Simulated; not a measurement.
**Cu8O: normal modes**

Aim: for Cu8O, relax the cell and get the zone-centre phonons.

Method: DFT r2SCAN, scalar-relativistic, plane waves, PAW.

**1. The starting structure**

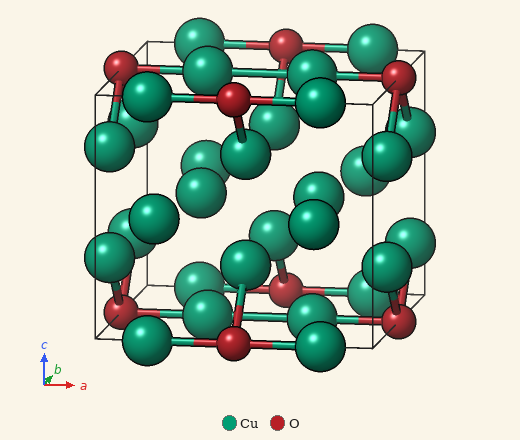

The starting structure, seen slightly off an axis (copper teal, oxygen red). Atoms on the faces are drawn again on the opposite ones. The cell drawn here is the conventional one.

Coordinates:

```xyz
9
Lattice="3.0878 -3.1596 0.0000 3.0878 3.1596 0.0000 0.0000 0.0000 5.4366" Properties=species:S:1:pos:R:3 pbc="T T T"
Cu    4.8658    0.0000    2.7183
Cu    1.3098    0.0000    2.7183
Cu    5.0133    0.0000    0.0000
Cu    1.1622    0.0000    0.0000
Cu    3.0878    1.4165    1.4833
Cu    3.0878    1.4165    3.9533
Cu    3.0878   -1.4165    3.9533
Cu    3.0878   -1.4165    1.4833
O     3.0878    0.0000    0.0000
```

The structure comes from the Materials Project (structure only).

**2. A first look at the start**

The input, input.yaml:

```yaml
crystal:
  lattice:
    - [3.087784, -3.15959, 0.0]
    - [3.087784, 3.15959, 0.0]
    - [0.0, 0.0, 5.436576]
  atoms:
    - { symbol: Cu, position: [0.78791, 0.78791, 0.5], spin: 1.0 }
    - { symbol: Cu, position: [0.21209, 0.21209, 0.5], spin: 1.0 }
    - { symbol: Cu, position: [0.811801, 0.811801, 0.0], spin: 1.0 }
    - { symbol: Cu, position: [0.188199, 0.188199, 0.0], spin: 1.0 }
    - { symbol: Cu, position: [0.275838, 0.724162, 0.272837], spin: 1.0 }
    - { symbol: Cu, position: [0.275838, 0.724162, 0.727163], spin: 1.0 }
    - { symbol: Cu, position: [0.724162, 0.275838, 0.727163], spin: 1.0 }
    - { symbol: Cu, position: [0.724162, 0.275838, 0.272837], spin: 1.0 }
    - { symbol: O, position: [0.5, 0.5, 0.0] }
basis:
  ecutwfc: 500
kpoints:
  mp_grid: { grid: [4, 4, 4] }
hamiltonian:
  xc: r2scan
scf:
  occupations: { method: gaussian, width: 0.1 }
  lower_state_search: "off"
output:
  forces: true
  stress: true
  eigenvalues: true
  populations: true
magnetization:
  spin_polarized: true
```

On the command line:

```
> dft run input.yaml --threads 2 --pin off --max-ram 5120MiB --backend cpu --events-out ev --progress --plain --runs-dir out
```

Output, shortened:

```text
Warning: RAYON_NUM_THREADS=2 ignored (pool sized by the plan → 2); use --threads N
[...]
Pseudopotentials: kind: paw
Pseudopotential: Cu, paw, valence charge 19, recommended cutoff 500 eV (meta_gga), Cu.paw
Pseudopotential: O, paw, valence charge 6, recommended cutoff 500 eV (meta_gga), O.paw
Functional definition: r2SCAN
[...]
Crystal: 9 atoms, lattice volume = 106.080 Å³
Basis set: ecut = 500 eV, 2667 PW (Γ), exchange–correlation on 144×144×160 points (64 copies of the dense FFT grid, shifted against one another)
Bands: 100, of which v1, the nominal top of the filled ones, is band 79 counted from 1 (78 counted from 0)
Symmetry: 8 space group operations
Space group: Cmmm (ITA 65), of the structure as read, at distance tolerance 4.7e-5 Å
Magnetic group: BNS 65.481 (UNI 579), of the structure as read, at distance tolerance 4.7e-5 Å
k-points: 21 of 64
[...]
WARN: the starting moments were not kept: the SCF closed with an absolute magnetisation of 3.5e-5 μB, where they sum to 8 μB in size (8 sites). That is at most 0.1 of that sum. Measured as dr2_m measures the in/out step, that magnetisation stands 1.8e-10 eV from none, at or under the [...]
  atom   4  Cu    -0.11059338     0.00000000     0.00000000
  atom   5  Cu     0.00000000    -0.00150176     0.02793237
  atom   6  Cu     0.00000000    -0.00150176    -0.02793237
  atom   7  Cu     0.00000000     0.00150176    -0.02793237
  atom   8  Cu     0.00000000     0.00150176     0.02793237
[...]
--- Stress (GPa, compression-positive) ---
       -3.839957       0.000000       0.000000
        0.000000      -3.377982       0.000000
        0.000000       0.000000      -3.886946
  P = ⅓ Tr σ = -3.7016 GPa (-37.016 kbar)
--- Band table (eV; the first three rows and the last of 42) ---
[...]
--- Löwdin populations: 9 sites ---
  site symbol       q [e]    m [muB]
     0     Cu     18.7853    -0.0000
     1     Cu     18.7853    -0.0000
     2     Cu     18.6819    -0.0000
     3     Cu     18.6819    -0.0000
     4     Cu     18.6963    -0.0000
     5     Cu     18.6963    -0.0000
     6     Cu     18.6963    -0.0000
     7     Cu     18.6963    -0.0000
     8      O      7.0965    -0.0000
  spilling = 0.007492 (of n_electrons = 158.000000)
```

It took 76 s on 2 threads of Oxide Virtual Turin-like (Zen 5), shared host; peak memory 0.93 GiB.

By site:

| atom | Löwdin electrons |
| --- | --- |
| Cu1 | 18.79 |
| Cu2 | 18.79 |
| Cu3 | 18.68 |
| Cu4 | 18.68 |
| Cu5 | 18.70 |
| Cu6 | 18.70 |
| Cu7 | 18.70 |
| Cu8 | 18.70 |
| O9 | 7.10 |

The Löwdin counts miss 1.18 of the 158 electrons, which the atomic orbitals do not span, so they are no charges.

From the probe: pressure -3.7 GPa, largest force 0.11 eV/Å, gap on this mesh none (metal). The gap decides the next run's mesh: 8×8×8 points.

**3. The relaxation**

The input, input.yaml:

```yaml
crystal:
  lattice:
    - [3.087784, -3.15959, 0.0]
    - [3.087784, 3.15959, 0.0]
    - [0.0, 0.0, 5.436576]
  atoms:
    - { symbol: Cu, position: [0.78791, 0.78791, 0.5] }
    - { symbol: Cu, position: [0.21209, 0.21209, 0.5] }
    - { symbol: Cu, position: [0.811801, 0.811801, 0.0] }
    - { symbol: Cu, position: [0.188199, 0.188199, 0.0] }
    - { symbol: Cu, position: [0.275838, 0.724162, 0.272837] }
    - { symbol: Cu, position: [0.275838, 0.724162, 0.727163] }
    - { symbol: Cu, position: [0.724162, 0.275838, 0.727163] }
    - { symbol: Cu, position: [0.724162, 0.275838, 0.272837] }
    - { symbol: O, position: [0.5, 0.5, 0.0] }
basis:
  ecutwfc: 500
kpoints:
  mp_grid: { grid: [8, 8, 8] }
hamiltonian:
  xc: r2scan
scf:
  occupations: { method: gaussian, width: 0.1 }
output:
  forces: true
  stress: true
  eigenvalues: true
  write_density: true
  write_potential: true
  elf: true
  volumetric_format: npy
relax:
  adjacent_minimum: "off"
  f_tol: 0.005
  max_steps: 80
  cell: { stress_tol: 0.05 }
```

On the command line:

```
> dft run input.yaml --threads 2 --pin off --max-ram 5120MiB --backend cpu --events-out ev --progress --plain --runs-dir out
```

Output:

```text
Warning: RAYON_NUM_THREADS=2 ignored (pool sized by the plan → 2); use --threads N
Engine: dft, x86_64-unknown-linux-gnu
Pseudopotentials: kind: paw
Pseudopotential: Cu, paw, valence charge 19, recommended cutoff 500 eV (meta_gga), Cu.paw
Pseudopotential: O, paw, valence charge 6, recommended cutoff 500 eV (meta_gga), O.paw
Functional definition: r2SCAN
  parameter k0 = 0.174
  parameter k1 = 0.065
  parameter a1 = 4.9479
  exchange = r2scan_x(k0 = k0, k1 = k1, a1 = a1)
  correlation = r2scan_c
Crystal: 9 atoms, lattice volume = 106.080 Å³
Basis set: ecut = 500 eV, 2667 PW (Γ), exchange–correlation on 144×144×160 points (64 copies of the dense FFT grid, shifted against one another)
Bands: 95, of which v1, the nominal top of the filled ones, is band 79 counted from 1 (78 counted from 0)
Symmetry: 8 space group operations
Space group: Cmmm (ITA 65), of the structure as read, at distance tolerance 4.7e-5 Å
k-points: 105 of 512
Non-local potential: Cu, projectors of the file, l = 0: 3, l = 1: 2, l = 2: 3, l = 3: 1
Non-local potential: O, projectors of the file, l = 0: 2, l = 1: 2, l = 2: 1
PAW form: soft (Blöchl's): semilocal exchange-correlation on the pseudo side does not see the compensation charge
PAW frozen core: Cu, regenerated for the run's functional (the file was generated under x = pbe(κ = 0.804, μ = 0.2195149727645171), c = pbe(β = 0.06672455060314922))
PAW frozen core: O, regenerated for the run's functional (the file was generated under x = pbe(κ = 0.804, μ = 0.2195149727645171), c = pbe(β = 0.06672455060314922))
PAW one-centre angular grid: Cu, 590 points (default); XC on 160 Gauss nodes
PAW one-centre angular grid: O, 302 points (default); XC on 160 Gauss nodes
Initial density: superposition of atomic densities (neutral atoms: chi_scale 0, normalization atom), corrected by the library's trained network
Initial wavefunctions: pseudopotential atomic-orbital guess
Functional: x = r2scan, c = r2scan; τ floored in thin density (d = 2e-4 eV/Å³)
SCF iter   1: F=—  HF=-53616.413454 eV  |F-HF|=—  |Δ(HF+E_count)|=         —  Δρ=4.26e-2  dr2=1.13e0  dr2_τ=4.12e-2  ethr=1.77e-3  ⟨swp⟩=5.0  Hψ=30145  notcnv=0  defer=484
preconditioner: auto → Kerker (q_TF=auto, 2.916 Å⁻¹)  [metal: Δε(μ)=0.051 eV  Ē_g=10.716 eV  σ=0.100 eV  W_gap=0.28  n_scr=40 (ndim 8)  ℏωp=35.0 eV  f_vac=0.000  D(μ)=1.36/eV (n_scr^D=6)]
SCF iter   2: F=—  HF=-53616.313792 eV  |F-HF|=—  |Δ(HF+E_count)|=   9.97e-2  Δρ=1.41e-2  dr2=9.45e-2  dr2_τ=1.32e-2  ethr=7.14e-4  ⟨swp⟩=2.0  Hψ=16535  notcnv=0  defer=1041
SCF iter   3: F=—  HF=-53616.247998 eV  |F-HF|=—  |Δ(HF+E_count)|=   6.58e-2  Δρ=1.02e-2  dr2=9.23e-2  dr2_τ=7.29e-4  ethr=5.98e-5  ⟨swp⟩=2.0  Hψ=17658  notcnv=0  defer=1041
SCF iter   4: F=—  HF=-53616.229893 eV  |F-HF|=—  |Δ(HF+E_count)|=   1.81e-2  Δρ=3.13e-3  dr2=1.06e-2  dr2_τ=2.11e-4  ethr=5.84e-5  ⟨swp⟩=1.0  Hψ=11553  notcnv=0  defer=1038
SCF iter   5: F=—  HF=-53616.231428 eV  |F-HF|=—  |Δ(HF+E_count)|=   1.53e-3  Δρ=3.41e-3  dr2=1.24e-2  dr2_τ=8.90e-5  ethr=6.74e-6  ⟨swp⟩=2.0  Hψ=17361  notcnv=0  defer=1038
SCF iter   6: F=—  HF=-53616.230935 eV  |F-HF|=—  |Δ(HF+E_count)|=   4.93e-4  Δρ=1.23e-3  dr2=2.75e-3  dr2_τ=4.36e-5  ethr=6.74e-6  ⟨swp⟩=2.1  Hψ=11851  notcnv=0  defer=1038
SCF iter   7: F=—  HF=-53616.230683 eV  |F-HF|=—  |Δ(HF+E_count)|=   2.52e-4  Δρ=6.52e-4  dr2=6.53e-4  dr2_τ=1.70e-5  ethr=1.74e-6  ⟨swp⟩=2.0  Hψ=13862  notcnv=0  defer=1038
SCF iter   8: F=—  HF=-53616.230697 eV  |F-HF|=—  |Δ(HF+E_count)|=   1.45e-5  Δρ=6.05e-4  dr2=3.55e-4  dr2_τ=4.32e-6  ethr=4.14e-7  ⟨swp⟩=2.0  Hψ=13395  notcnv=0  defer=1038
SCF iter   9: F=—  HF=-53616.230658 eV  |F-HF|=—  |Δ(HF+E_count)|=   3.87e-5  Δρ=1.85e-4  dr2=4.57e-5  dr2_τ=7.40e-7  ethr=2.24e-7  ⟨swp⟩=2.0  Hψ=12714  notcnv=0  defer=1038
SCF iter  10: F=—  HF=-53616.230671 eV  |F-HF|=—  |Δ(HF+E_count)|=   1.23e-5  Δρ=8.20e-5  dr2=7.50e-6  dr2_τ=1.28e-7  ethr=2.89e-8  ⟨swp⟩=2.0  Hψ=13775  notcnv=0  defer=1038
SCF iter  11: F=—  HF=-53616.230673 eV  |F-HF|=—  |Δ(HF+E_count)|=   1.85e-6  Δρ=2.10e-5  dr2=5.68e-7  dr2_τ=1.06e-8  ethr=4.75e-9  ⟨swp⟩=2.0  Hψ=13761  notcnv=0  defer=1038
SCF iter  12: F=—  HF=-53616.230673 eV  |F-HF|=—  |Δ(HF+E_count)|=   5.10e-7  Δρ=4.07e-5  dr2=1.11e-6  dr2_τ=1.36e-8  ethr=3.60e-10  ⟨swp⟩=2.0  Hψ=16647  notcnv=0  defer=1038
SCF iter  13: F=—  HF=-53616.230673 eV  |F-HF|=—  |Δ(HF+E_count)|=   1.71e-7  Δρ=2.88e-5  dr2=5.33e-7  dr2_τ=5.15e-9  ethr=3.60e-10  ⟨swp⟩=2.0  Hψ=17035  notcnv=0  defer=1038
SCF iter  14: F=-53616.230673 eV  HF=-53616.230673 eV  |F-HF|=6.95e-8  |Δ(HF+E_count)|=   9.08e-8  Δρ=1.08e-5  dr2=8.10e-8  dr2_τ=2.21e-9  ethr=6.33e-11  ⟨swp⟩=10.1  Hψ=70825  notcnv=0
SCF 1 converged in 14 iterations: F = -53616.230673 eV  dr2 = 8.10e-8
relax step   1: F+E_penalty+E_count = -53616.23067276 eV  Δ(F+E_penalty+E_count) = +0.000e0 eV  max|allowed force component| = 1.331e-1 eV/Å  Δτ_max = 0.0000 Å  P = -3.879 GPa  Ω = 106.080 Å³  (14 SCF iters, dr2 threshold 1.00e-7 eV, accepted)
[... from here on, the SCF cycles and remarks between the steps are left out ...]
relax step   2: F+E_penalty+E_count = -53616.26129742 eV  Δ(F+E_penalty+E_count) = -3.062e-2 eV  max|allowed force component| = 8.399e-2 eV/Å  Δτ_max = 0.0033 Å  P = -1.897 GPa  Ω = 104.549 Å³  energy of the carried Pulay correction = +1.156e-3 eV  (10 SCF iters, dr2 threshold 9.00e-7 eV, accepted)
relax step   3: F+E_penalty+E_count = -53616.27238698 eV  Δ(F+E_penalty+E_count) = -1.109e-2 eV  max|allowed force component| = 1.973e-2 eV/Å  Δτ_max = 0.0073 Å  P = +0.189 GPa  Ω = 103.077 Å³  energy of the carried Pulay correction = +2.283e-3 eV  (10 SCF iters, dr2 threshold 9.00e-7 eV, accepted)
relax step   4: F+E_penalty+E_count = -53616.27267679 eV  Δ(F+E_penalty+E_count) = -2.898e-4 eV  max|allowed force component| = 1.175e-2 eV/Å  Δτ_max = 0.0019 Å  P = +0.079 GPa  Ω = 103.153 Å³  energy of the carried Pulay correction = +2.224e-3 eV  (7 SCF iters, dr2 threshold 2.15e-7 eV, accepted)
relax step   5: F+E_penalty+E_count = -53616.27285879 eV  Δ(F+E_penalty+E_count) = -1.820e-4 eV  max|allowed force component| = 5.046e-3 eV/Å  Δτ_max = 0.0032 Å  P = -0.003 GPa  Ω = 103.206 Å³  energy of the carried Pulay correction = +2.183e-3 eV  (10 SCF iters, dr2 threshold 5.21e-8 eV, accepted)
relax step   6: F+E_penalty+E_count = -53616.27286515 eV  Δ(F+E_penalty+E_count) = -6.356e-6 eV  max|allowed force component| = 3.987e-4 eV/Å  Δτ_max = 0.0002 Å  P = +0.000 GPa  Ω = 103.202 Å³  energy of the carried Pulay correction = +2.187e-3 eV  (8 SCF iters, dr2 threshold 1.59e-9 eV, accepted)
relax step   7: F+E_penalty+E_count = -53616.27094494 eV  Δ(F+E_penalty+E_count) = +1.920e-3 eV  max|allowed force component| = 4.862e-4 eV/Å  Δτ_max = 0.0000 Å  P = -0.022 GPa  Ω = 103.202 Å³  stress off target by 3.31e-2 GPa  SCF on the basis re-selected at this cell (its energy is not comparable with the rows above)  (10 SCF iters)
basis re-selected at this cell: Δ(F+E_penalty+E_count) = +1.920e-3 eV, ΔP = -0.022 GPa vs the last step (what re-selecting the basis moved, of the pressure what is left beyond the Pulay correction that the steps carried, after the strain that the cell walked since its last selection, with what the two solves' SCF thresholds leave and, on support functions, any second-order correction that the steps lacked; it is no measure of the basis error at this ecutwfc). The dense FFT grid was sized anew with the basis: this SCF ran on 32×32×40 points, the steps before it on 36×36×40, so part of this shift can come from that change (see relax.cell in the input reference). This SCF's stress stands 3.31e-2 GPa from its target on what of the cell is left free (relax.cell.stress_tol is 5.00e-2 GPa) and its largest allowed force component is 4.86e-4 eV/Å (relax.f_tol is 5.00e-3 eV/Å): within both
SCF converged after 10 iterations
Free energy (F): -53616.270945 eV
Harris-Foulkes:  -53616.270945 eV  (|F-HF|=0.00e0)
Internal energy: -53616.262585 eV  (E = F + TS)
E sigma→0 (E₀):  -53616.266765 eV
Entropy (-TS):   -0.008360 eV (-0.929 meV/atom)
Fermi energy:    15.814809 eV
--- Per-component energies (eV) ---
  E_band       = -3167.524892
  E_kinetic    = 2574.191864
  E_local      = -33673.765400  (includes V_loc(G=0)·N_el)
  E_nonlocal   = 3233.938126
  E_hartree    = 14858.074349
  E_xc         = -739.718440
  E_vxc        = -1095.627720  (∫ρ·V_xc dr)
  E_paw        = -13603.364656  (= ΣΔE_a)
  E_vpaw       = -3999.624614  (= ΣTr[D̂ρ^β])
  E_aug_tail   = 0.002213  (compensation charges beyond the density's cutoff)
  E_vtau       = 77.211952  (kinetic-family band-sum trace: ∫τ·v_τ [+ j·A + Jᵃ·Aᵃ] dr)
  E_ewald      = -26263.179835
  E_core_change = -2.440805  (= ΣΔE_core)
  E_smearing   = -0.008360  (= −TS)
  E_closure    = 0.000000  (closes the sum)
  Σ components = -53616.270945   (vs F -53616.270945, Δ=0.00e0)
--- Forces (eV/Å), atoms counted from 1 ---
  atom   1  Cu    -0.00048621    -0.00000000     0.00000000
  atom   2  Cu     0.00048621     0.00000000     0.00000000
  atom   3  Cu    -0.00039871    -0.00000000     0.00000000
  atom   4  Cu     0.00039871     0.00000000     0.00000000
  atom   5  Cu    -0.00000000    -0.00031774    -0.00022748
  atom   6  Cu    -0.00000000    -0.00031774     0.00022748
  atom   7  Cu     0.00000000     0.00031774     0.00022748
  atom   8  Cu     0.00000000     0.00031774    -0.00022748
  atom   9  O      0.00000000    -0.00000000     0.00000000
  max |Σ_I F_I| component: 1.73e-18 eV/Å
--- Stress (GPa, compression-positive) ---
       -0.016117      -0.000000       0.000000
       -0.000000      -0.033077       0.000000
        0.000000       0.000000      -0.017050
  P = ⅓ Tr σ = -0.0221 GPa (-0.221 kbar)
--- Band table (eV; the first three rows and the last of 105) ---
  k-point 0: bands = ["-100.6910", "-100.6809", "-100.4961", "-100.4881", "-100.4847", "-100.4842", "-100.4837", "-100.4793", "-56.6430", "-56.5501", "-56.4932", "-56.4822", "-56.4810", "-56.4738", "-56.3737", "-56.3722", "-56.3529", "-56.3491", "-56.3448", "-56.3349", "-56.3304", "-56.3214", "-56.3191", "-56.3148", "-56.3097", "-56.3082", "-56.2948", "-56.2943", "-56.2808", "-56.2758", "-56.2745", "-56.2735", "-5.6709", "7.2024", "8.2135", "8.3607", "8.4389", "11.1075", "11.2079", "11.2657", "11.3334", "11.4256", "11.6786", "11.9515", "11.9738", "11.9768", "11.9967", "12.1417", "12.3881", "12.4614", "12.6034", "12.6562", "12.6653", "12.7218", "12.7335", "12.8937", "13.0414", "13.0852", "13.1237", "13.1682", "13.1906", "13.2117", "13.5868", "13.5915", "13.5992", "13.6392", "13.7391", "13.7739", "13.7751", "13.8842", "13.9524", "14.0384", "14.1530", "14.1767", "14.3221", "14.4067", "14.7707", "14.9085", "15.5528", "16.3757", "17.9294", "18.7403", "19.8566", "21.5966", "21.6645", "22.3041", "22.5540", "22.8649", "23.2982", "23.9508", "24.1315", "25.2659", "26.4727", "27.1631", "28.4919"]
[... 3 lines left out ...]
--- Relaxed structure (6 steps of the walk, 6 accepted, 1 SCFs on fresh bases) ---
  F+E_penalty+E_count = -53616.27094494 eV   max|allowed force component| = 4.862e-4 eV/Å   (the final SCF, on the basis selected at the relaxed cell)
  cell:  # Å, volume = 103.2020 Å³
    - [3.0686082193958875, -3.0994437208475514, 0.0]
    - [3.0686082193958875, 3.0994437208475514, 0.0]
    - [0.0, 0.0, 5.425415179047438]
  atoms:
    - { symbol: Cu, position: [0.7901845230861905, 0.7901845230861905, 0.5] }
    - { symbol: Cu, position: [0.20981547691380936, 0.20981547691380936, 0.5] }
    - { symbol: Cu, position: [0.8123611555363928, 0.8123611555363928, 3.3237898648141293e-21] }
    - { symbol: Cu, position: [0.18763884446360737, 0.18763884446360737, 3.3237898648141293e-21] }
    - { symbol: Cu, position: [0.2772003171931765, 0.7227996828068235, 0.2738284765141653] }
    - { symbol: Cu, position: [0.27720031719317656, 0.7227996828068235, 0.7261715234858346] }
    - { symbol: Cu, position: [0.7227996828068235, 0.27720031719317656, 0.7261715234858346] }
    - { symbol: Cu, position: [0.7227996828068235, 0.2772003171931765, 0.2738284765141653] }
    - { symbol: O, position: [0.5, 0.5, 3.3237898648141293e-21] }
```

Run time: 7.4 min. Hardware: 2 threads of Oxide Virtual Turin-like (Zen 5), shared host; peak memory 1.3 GiB.

The steps of the relaxation:

```
step  E - E(step 1) (eV/cell)  largest force component (eV/Å)  pressure (GPa)  volume (Å³)
   1                   0.0000                          0.1331           -3.88       106.08
   2                  -0.0306                          0.0840           -1.90       104.55
   3                  -0.0417                          0.0197            0.19       103.08
   4                  -0.0420                          0.0118            0.08       103.15
   5                  -0.0422                          0.0050            0.00       103.21
   6                  -0.0422                          0.0004            0.00       103.20
   7                  -0.0403                          0.0005           -0.02       103.20
```

Step 1 is the start. Step 7 repeats the geometry before it on a plane-wave basis chosen anew for that cell, so its energy need not be comparable with the rows above.

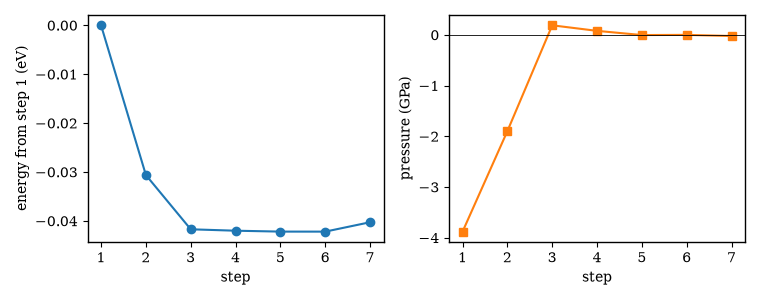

Energy and pressure along the relaxation.

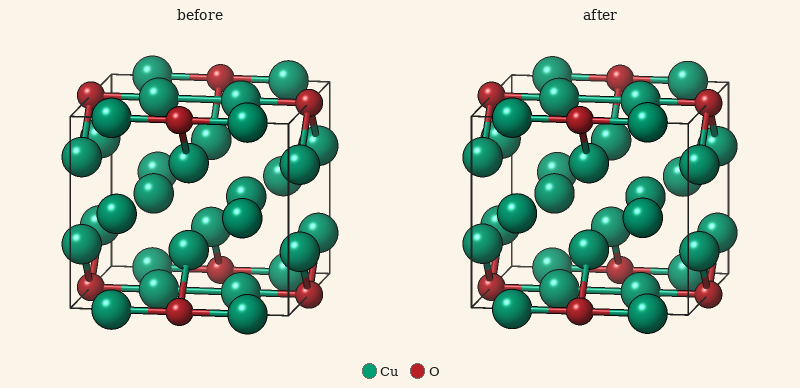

The structure before (left) and after (right) the relaxation, drawn at the same scale. The change is too small to see at this scale.

Lengths and angles in the start's conventional setting:

|  | before | after | change |
| --- | --- | --- | --- |
| a (Å) | 6.176 | 6.137 | -0.6 % |
| b (Å) | 6.319 | 6.199 | -1.9 % |
| c (Å) | 5.437 | 5.425 | -0.2 % |
| volume (Å³/atom) | 11.79 | 11.47 | -2.7 % |
| shortest distance (Å) | 1.926 | 1.917 | -0.4 % |
| space group (0.01 Å) | Cmmm | Cmmm | same |

Forces and stress were held to the start's 8 operations: a distortion of lower symmetry was not tested.

The maps below are laid out on this run's own conventional cell (a, b, c = 6.137, 6.199, 5.425 Å).

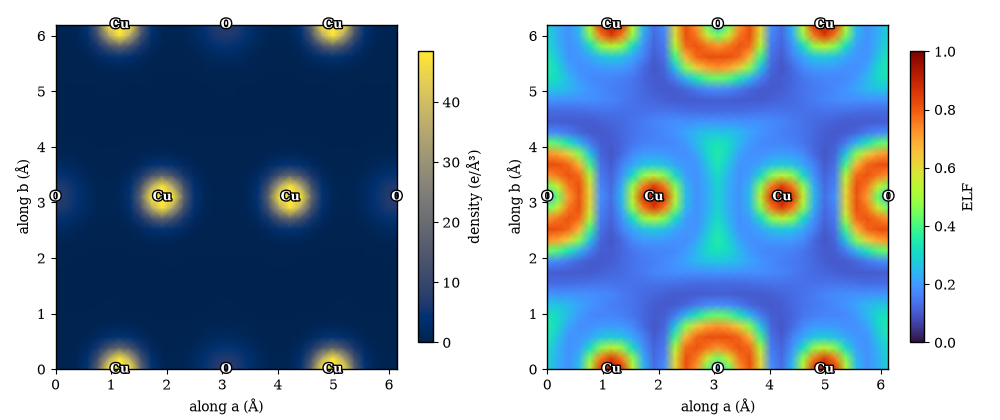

Density (left) and ELF (right) in a lattice plane of the grid's cell (edges 6.14 and 6.20 Å, at 0.000 of the third edge), which holds Cu and O. Only atoms in the plane are labelled; the density scale stops at 48.43 e/Å³. Both are smooth fields of the valence electrons: close to the nuclei they are not physical.

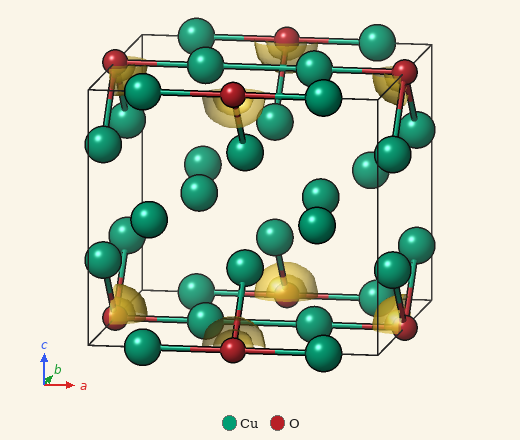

Surface of ELF = 0.76, drawn in one cell.

The highest ELF values outside the cores: 0.82 in the shell around O, 0.6 Å from O.

[end of part 1 of 3]
